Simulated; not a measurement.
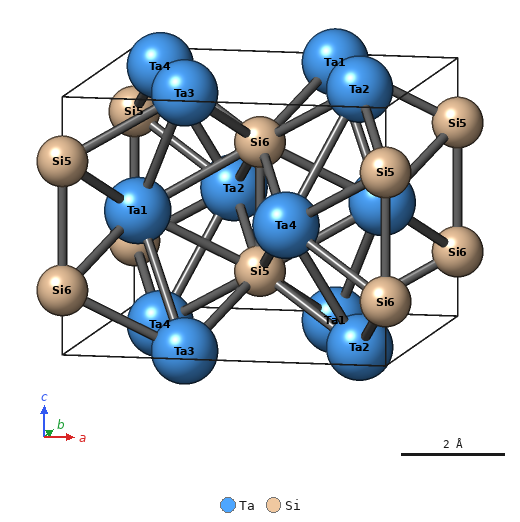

*The input geometry (ball-and-stick view of the cell 2 times as large as that of the calculation, set on its symmetry axes, seen slightly off an axis; atoms are numbered from 1 in the order of the input).*

Run report: Ta$_{2}$Si, geometry relaxation (part 1 of 2)

- system: Ta$_{2}$Si (I4/mcm, 6 atoms in the cell)
- method: DFT PBE, scalar-relativistic, plane waves, PAW, no spin polarisation

The structure was made by swapping elements on the sites of another compound; it need not be a known phase. It belongs to a series of runs on one base structure; here: Hf -> Ta on all its sites, cell and atoms relaxed. Figures and captions count atoms from 1; the log counts them from 0 in places.

Input file
```yaml
crystal:
  lattice:
    - [-3.2426538843, 3.2426538843, 2.5577473952]
    - [3.2426538843, -3.2426538843, 2.5577473952]
    - [3.2426538843, 3.2426538843, -2.5577473952]
  atoms:
    - { symbol: Ta, position: [0.8431026419, 0.6568973581, 0.5] }
    - { symbol: Ta, position: [0.3431026419, 0.8431026419, 0.1862052838] }
    - { symbol: Ta, position: [0.1568973581, 0.3431026419, 0.5] }
    - { symbol: Ta, position: [0.6568973581, 0.1568973581, 0.8137947162] }
    - { symbol: Si, position: [0.75, 0.75, 0.0] }
    - { symbol: Si, position: [0.25, 0.25, 0.0] }
basis:
  ecutwfc: 420
kpoints:
  mp_grid: { grid: [6, 6, 6] }
hamiltonian:
  xc: pbe
scf:
  occupations: { method: gaussian, width: 0.1 }
output:
  forces: true
  stress: true
  eigenvalues: true
relax:
  adjacent_minimum: "off"
  f_tol: 0.05
  max_steps: 60
  cell: { stress_tol: 0.5 }
```

Machine: 1 thread of Intel Xeon @ 2.70GHz, 189 GiB of memory available, shared host.

Run as:
```bash
dft run input.yaml --threads 1 --pin off --max-ram 2560MiB --backend cpu --events-out ev --progress --plain --runs-dir out
```

The program's output
```
Engine: dft, x86_64-unknown-linux-gnu
Pseudopotentials: kind: paw
Pseudopotential: Ta, paw, valence charge 13, recommended cutoff 420 eV (normal), Ta.paw
Pseudopotential: Si, paw, valence charge 4, recommended cutoff 420 eV (normal), Si.paw
Functional definition: PBE
  parameter kappa = 0.804
  parameter beta = 0.06672455060314922
  exchange = pbe_x(kappa = kappa, mu = beta*pi^2/3)
  correlation = pbe_c(beta = beta)
Crystal: 6 atoms, lattice volume = 107.577 Å³
Basis set: ecut = 420 eV, 2113 PW (Γ), exchange–correlation on 72×72×72 points (8 copies of the dense FFT grid, shifted against one another)
Bands: 36, of which v1, the nominal top of the filled ones, is band 30 counted from 1 (29 counted from 0)
Symmetry: 16 space group operations
Space group: I4/mcm (ITA 140), of the structure as read, at distance tolerance 4.8e-5 Å
k-points: 30 of 216
Non-local potential: Ta, projectors of the file, l = 0: 3, l = 1: 2, l = 2: 2, l = 3: 1
Non-local potential: Si, projectors of the file, l = 0: 2, l = 1: 2, l = 2: 2
PAW form: soft (Blöchl's): semilocal exchange-correlation on the pseudo side does not see the compensation charge
PAW one-centre angular grid: Ta, 590 points (default); XC on 64 Gauss nodes
PAW one-centre angular grid: Si, 110 points (default); XC on 64 Gauss nodes
Initial density: superposition of atomic densities (neutral atoms: chi_scale 0, normalization atom), corrected by the library's trained network
Initial wavefunctions: pseudopotential atomic-orbital guess
Functional: x = pbe(κ = 0.804, μ = 0.2195149727645171), c = pbe(β = 0.06672455060314922)
SCF iter   1: F=—  HF=-41003.225897 eV  |F-HF|=—  |Δ(HF+E_count)|=         —  Δρ=3.86e-3  dr2=2.29e-2  ethr=1.77e-3  ⟨swp⟩=5.7  Hψ=4503  notcnv=0
preconditioner: auto → Kerker (q_TF=auto, 2.475 Å⁻¹)  [metal: Δε(μ)=0.010 eV  Ē_g=4.998 eV  σ=0.100 eV  W_gap=0.05  n_scr=18 (ndim 8)  ℏωp=18.9 eV  f_vac=0.000  D(μ)=5.00/eV (n_scr^D=46)]
SCF iter   2: F=—  HF=-41003.221854 eV  |F-HF|=—  |Δ(HF+E_count)|=   4.04e-3  Δρ=2.14e-3  dr2=7.90e-3  ethr=3.82e-5  ⟨swp⟩=1.4  Hψ=1340  notcnv=0
SCF iter   3: F=—  HF=-41003.220053 eV  |F-HF|=—  |Δ(HF+E_count)|=   1.80e-3  Δρ=3.66e-4  dr2=1.52e-4  ethr=1.32e-5  ⟨swp⟩=2.0  Hψ=1419  notcnv=0
SCF iter   4: F=—  HF=-41003.220024 eV  |F-HF|=—  |Δ(HF+E_count)|=   2.88e-5  Δρ=1.28e-4  dr2=1.83e-5  ethr=2.54e-7  ⟨swp⟩=2.0  Hψ=1475  notcnv=0
SCF iter   5: F=—  HF=-41003.220050 eV  |F-HF|=—  |Δ(HF+E_count)|=   2.61e-5  Δρ=1.71e-5  dr2=3.25e-7  ethr=3.06e-8  ⟨swp⟩=2.0  Hψ=1470  notcnv=0
SCF iter   6: F=-41003.220050 eV  HF=-41003.220050 eV  |F-HF|=5.44e-9  |Δ(HF+E_count)|=   4.75e-8  Δρ=3.52e-6  dr2=1.37e-8  ethr=1.67e-10  ⟨swp⟩=8.8  Hψ=4687  notcnv=0
SCF 1 converged in 6 iterations: F = -41003.220050 eV  dr2 = 1.37e-8
  greatest PAW one-centre occupation: 0.999 electrons in one spin orbital (limit 2), on the Ta atom at site 3 (counted from 0), in its partial waves of l = 0
relax step   1: F+E_penalty+E_count = -41003.22005000 eV  Δ(F+E_penalty+E_count) = +0.000e0 eV  max|allowed force component| = 5.936e-1 eV/Å  Δτ_max = 0.0000 Å  P = -17.406 GPa  Ω = 107.577 Å³  (6 SCF iters, dr2 threshold 1.00e-7 eV, accepted)
Crystal: 6 atoms, lattice volume = 94.810 Å³
Basis set: ecut = 420 eV, 1897 PW (Γ), exchange–correlation on 72×72×72 points (8 copies of the dense FFT grid, shifted against one another)
Initial density: handed on by an earlier stage of this run
Initial wavefunctions: those handed on with the density
iter 1 solved again at ethr=2.36e-4 eV; its pass at ethr=3.10e-3 eV (dr2=1.41e-1 eV) is discarded
SCF iter   1: F=—  HF=-41003.976225 eV  |F-HF|=—  |Δ(HF+E_count)|=         —  Δρ=8.67e-3  dr2=1.45e-1  ethr=2.36e-4  ⟨swp⟩=1.1  Hψ=6383  notcnv=0
preconditioner: auto → Kerker (q_TF=auto, 2.528 Å⁻¹)  [metal: Δε(μ)=0.030 eV  Ē_g=5.548 eV  σ=0.100 eV  W_gap=0.17  n_scr=18 (ndim 8)  ℏωp=20.2 eV  f_vac=0.000  D(μ)=3.40/eV (n_scr^D=18)]
SCF iter   2: F=—  HF=-41003.951929 eV  |F-HF|=—  |Δ(HF+E_count)|=   2.43e-2  Δρ=5.13e-3  dr2=5.06e-2  ethr=2.36e-4  ⟨swp⟩=1.0  Hψ=1080  notcnv=0
SCF iter   3: F=—  HF=-41003.939364 eV  |F-HF|=—  |Δ(HF+E_count)|=   1.26e-2  Δρ=6.95e-4  dr2=8.07e-4  ethr=8.44e-5  ⟨swp⟩=2.0  Hψ=1438  notcnv=0
SCF iter   4: F=—  HF=-41003.939136 eV  |F-HF|=—  |Δ(HF+E_count)|=   2.27e-4  Δρ=1.33e-4  dr2=1.24e-5  ethr=1.35e-6  ⟨swp⟩=2.0  Hψ=1509  notcnv=0
SCF iter   5: F=—  HF=-41003.939138 eV  |F-HF|=—  |Δ(HF+E_count)|=   1.36e-6  Δρ=2.88e-5  dr2=7.28e-7  ethr=1.00e-9  ⟨swp⟩=8.3  Hψ=5187  notcnv=0
SCF iter   6: F=-41003.939138 eV  HF=-41003.939138 eV  |F-HF|=1.46e-9  |Δ(HF+E_count)|=   1.47e-7  Δρ=3.48e-6  dr2=4.87e-9  ethr=1.00e-9  ⟨swp⟩=4.0  Hψ=3424  notcnv=0
SCF 2 converged in 6 iterations: F = -41003.939138 eV  dr2 = 4.87e-9
relax step   2: F+E_penalty+E_count = -41003.93913769 eV  Δ(F+E_penalty+E_count) = -7.191e-1 eV  max|allowed force component| = 1.684e-1 eV/Å  Δτ_max = 0.0658 Å  P = +6.469 GPa  Ω = 94.810 Å³  energy of the carried Pulay correction = +3.836e-3 eV  (6 SCF iters, dr2 threshold 6.00e-7 eV, accepted)
Crystal: 6 atoms, lattice volume = 97.984 Å³
Basis set: ecut = 420 eV, 1945 PW (Γ), exchange–correlation on 72×72×72 points (8 copies of the dense FFT grid, shifted against one another)
iter 1 solved again at ethr=1.95e-5 eV; its pass at ethr=3.10e-3 eV (dr2=1.17e-2 eV) is discarded
SCF iter   1: F=—  HF=-41004.007444 eV  |F-HF|=—  |Δ(HF+E_count)|=         —  Δρ=2.94e-3  dr2=1.14e-2  ethr=1.95e-5  ⟨swp⟩=1.2  Hψ=5631  notcnv=0
preconditioner: auto → Kerker (q_TF=auto, 2.514 Å⁻¹)  [metal: Δε(μ)=0.047 eV  Ē_g=5.374 eV  σ=0.100 eV  W_gap=0.26  n_scr=18 (ndim 8)  ℏωp=19.8 eV  f_vac=0.000  D(μ)=2.48/eV (n_scr^D=16)]
SCF iter   2: F=—  HF=-41004.005294 eV  |F-HF|=—  |Δ(HF+E_count)|=   2.15e-3  Δρ=1.69e-3  dr2=3.97e-3  ethr=1.91e-5  ⟨swp⟩=1.1  Hψ=1082  notcnv=0
SCF iter   3: F=—  HF=-41004.004186 eV  |F-HF|=—  |Δ(HF+E_count)|=   1.11e-3  Δρ=1.78e-4  dr2=3.97e-5  ethr=6.61e-6  ⟨swp⟩=2.0  Hψ=1395  notcnv=0
SCF iter   4: F=—  HF=-41004.004178 eV  |F-HF|=—  |Δ(HF+E_count)|=   7.67e-6  Δρ=3.27e-5  dr2=6.21e-7  ethr=6.61e-8  ⟨swp⟩=2.0  Hψ=1580  notcnv=0
SCF iter   5: F=-41004.004178 eV  HF=-41004.004178 eV  |F-HF|=1.13e-8  |Δ(HF+E_count)|=   8.34e-8  Δρ=6.93e-6  dr2=4.08e-8  ethr=1.00e-9  ⟨swp⟩=6.5  Hψ=4563  notcnv=0
SCF 3 converged in 5 iterations: F = -41004.004178 eV  dr2 = 4.08e-8
relax step   3: F+E_penalty+E_count = -41004.00417839 eV  Δ(F+E_penalty+E_count) = -6.504e-2 eV  max|allowed force component| = 3.116e-2 eV/Å  Δτ_max = 0.0091 Å  P = -1.155 GPa  Ω = 97.984 Å³  energy of the carried Pulay correction = +2.837e-3 eV  (5 SCF iters, dr2 threshold 6.00e-7 eV, accepted)
Crystal: 6 atoms, lattice volume = 97.451 Å³
iter 1 solved again at ethr=3.51e-7 eV; its pass at ethr=3.10e-3 eV (dr2=2.10e-4 eV) is discarded
SCF iter   1: F=—  HF=-41004.007056 eV  |F-HF|=—  |Δ(HF+E_count)|=         —  Δρ=4.96e-4  dr2=2.86e-4  ethr=3.51e-7  ⟨swp⟩=3.0  Hψ=5909  notcnv=0
preconditioner: auto → Kerker (q_TF=auto, 2.516 Å⁻¹)  [metal: Δε(μ)=0.042 eV  Ē_g=5.402 eV  σ=0.100 eV  W_gap=0.24  n_scr=18 (ndim 8)  ℏωp=19.9 eV  f_vac=0.000  D(μ)=2.32/eV (n_scr^D=16)]
SCF iter   2: F=—  HF=-41004.006994 eV  |F-HF|=—  |Δ(HF+E_count)|=   6.19e-5  Δρ=2.82e-4  dr2=9.31e-5  ethr=3.51e-7  ⟨swp⟩=1.7  Hψ=1142  notcnv=0
SCF iter   3: F=—  HF=-41004.006966 eV  |F-HF|=—  |Δ(HF+E_count)|=   2.75e-5  Δρ=3.39e-5  dr2=1.29e-6  ethr=1.55e-7  ⟨swp⟩=2.0  Hψ=1419  notcnv=0
SCF iter   4: F=-41004.006966 eV  HF=-41004.006966 eV  |F-HF|=1.17e-8  |Δ(HF+E_count)|=   2.83e-7  Δρ=6.73e-6  dr2=3.55e-8  ethr=1.00e-9  ⟨swp⟩=6.3  Hψ=4195  notcnv=0
SCF 4 converged in 4 iterations: F = -41004.006966 eV  dr2 = 3.55e-8
relax step   4: F+E_penalty+E_count = -41004.00696599 eV  Δ(F+E_penalty+E_count) = -2.788e-3 eV  max|allowed force component| = 1.323e-2 eV/Å  Δτ_max = 0.0010 Å  P = +0.048 GPa  Ω = 97.451 Å³  energy of the carried Pulay correction = +3.003e-3 eV  (4 SCF iters, dr2 threshold 6.00e-7 eV, accepted)
Initial wavefunctions: pseudopotential atomic-orbital guess (no wavefunctions were taken with the density)
iter 1 solved again at ethr=1.84e-7 eV; its pass at ethr=3.10e-3 eV (dr2=1.10e-4 eV) is discarded
SCF iter   1: F=—  HF=-41004.005177 eV  |F-HF|=—  |Δ(HF+E_count)|=         —  Δρ=1.16e-4  dr2=1.42e-6  ethr=1.84e-7  ⟨swp⟩=3.3  Hψ=7199  notcnv=0
preconditioner: auto → Kerker (q_TF=auto, 2.516 Å⁻¹)  [metal: Δε(μ)=0.042 eV  Ē_g=5.402 eV  σ=0.100 eV  W_gap=0.23  n_scr=18 (ndim 8)  ℏωp=19.9 eV  f_vac=0.000  D(μ)=2.29/eV (n_scr^D=16)]
SCF iter   2: F=—  HF=-41004.005176 eV  |F-HF|=—  |Δ(HF+E_count)|=   1.47e-6  Δρ=6.11e-5  dr2=3.93e-7  ethr=2.36e-9  ⟨swp⟩=2.4  Hψ=1729  notcnv=0
SCF iter   3: F=-41004.005176 eV  HF=-41004.005176 eV  |F-HF|=1.58e-9  |Δ(HF+E_count)|=   6.97e-7  Δρ=2.31e-6  dr2=4.06e-9  ethr=1.00e-11  ⟨swp⟩=4.7  Hψ=5314  notcnv=0
SCF 5 converged in 3 iterations: F = -41004.005176 eV  dr2 = 4.06e-9
  greatest PAW one-centre occupation: 0.999 electrons in one spin orbital (limit 2), on the Ta atom at site 2 (counted from 0), in its partial waves of l = 0
relax step   5: F+E_penalty+E_count = -41004.00517641 eV  Δ(F+E_penalty+E_count) = +1.790e-3 eV  max|allowed force component| = 1.322e-2 eV/Å  Δτ_max = 0.0000 Å  P = +0.019 GPa  Ω = 97.451 Å³  stress off target by 2.44e-2 GPa  SCF on the basis re-selected at this cell (its energy is not comparable with the rows above)  (3 SCF iters)
```

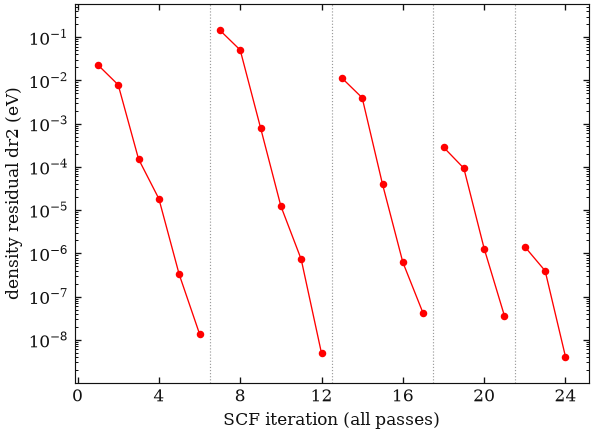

*Convergence of the self-consistent field: density residual dr2 against the SCF iteration. The dotted lines part the SCF passes of the relaxation: geometry steps, rejected trials and re-solves on a re-selected basis.*

The 5 passes take 3 to 6 iterations each, 24 in all.

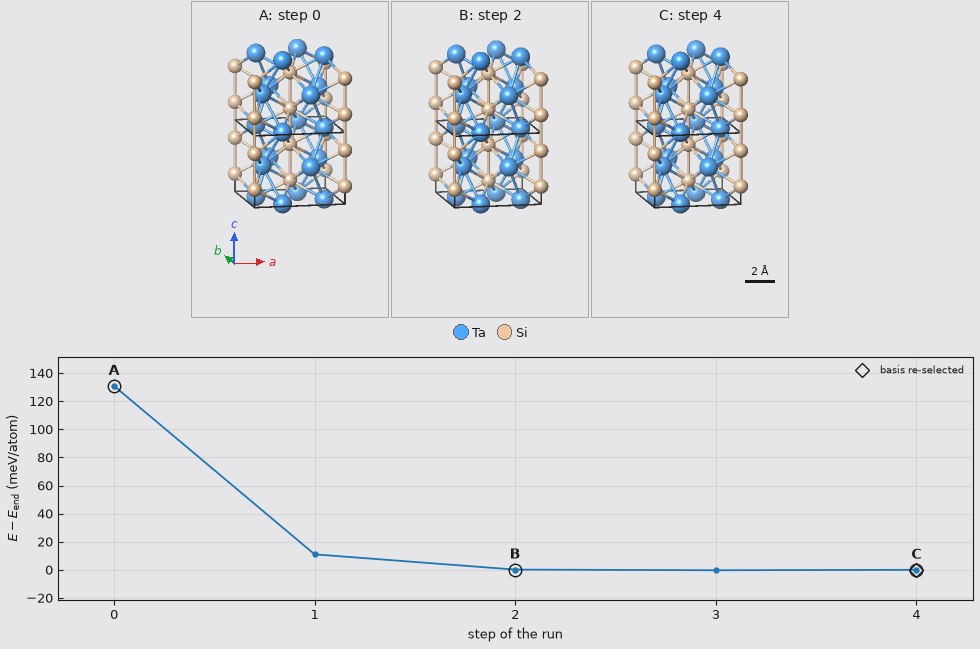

*Frames of the relaxation (ball-and-stick view of the cell 2 times as large as that of the calculation, set on its symmetry axes, repeated 1 × 1 × 2, seen slightly off an axis) above the curves, on which the letters mark them (the first geometry is step 0 here and step 1 in the log).*

Time and hardware: the PBE cell relaxation behind this (6 atoms in its input) took 33 s (wall time) on one thread of Intel Xeon at 2.7 GHz. The machine was shared, and the program was a development build.
